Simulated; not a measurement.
# Heat capacity of CuCl from its phonons

CuCl, cubic, space group F4̄3m (No. 216), with a = 5.207 Å. The phonons behind the curve were computed with LDA by linear response on a 3 × 3 × 3 mesh of wavevectors, at the computed lattice constants.

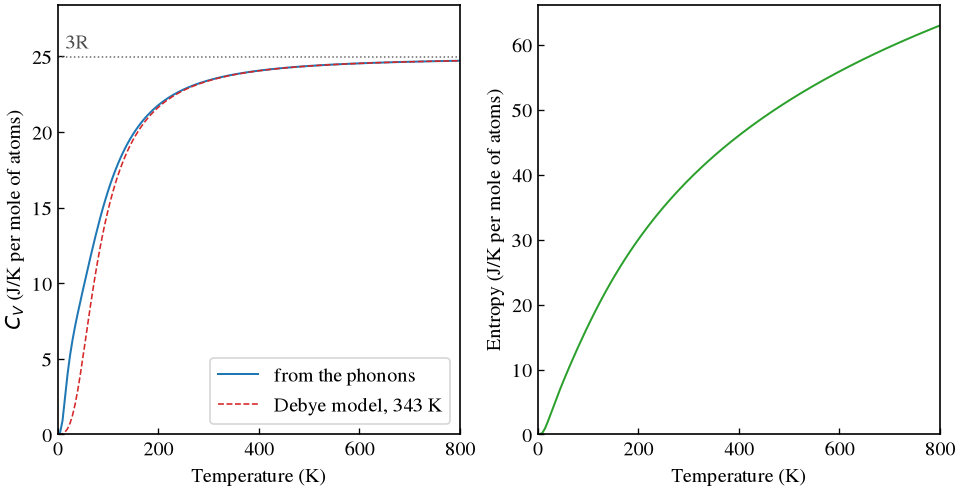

At 300 K the heat capacity is 23.4 J/K per mole of atoms, 94 % of the classical 3R = 24.9. It passes half of the classical value at 71 K. The highest phonon frequency is 289 cm⁻¹, which corresponds to 416 K: far below that temperature the stiffest modes are hardly excited. The dashed line is a Debye model with 343 K, taken from the second moment of the spectrum. It departs most near 35 K, where it is 5.2 J/K lower than the sum over the computed modes. The vibrational entropy at 300 K is 39.1 J/K per mole of atoms. All of this is harmonic, at constant volume.

The run (DFPT phonons, LDA, CuCl, 2 atoms, k-mesh 9×9×9, cutoff 420 eV, q-mesh 3×3×3) took 98 s on 4 threads of Intel Xeon 6975P-C (Granite Rapids), shared host.
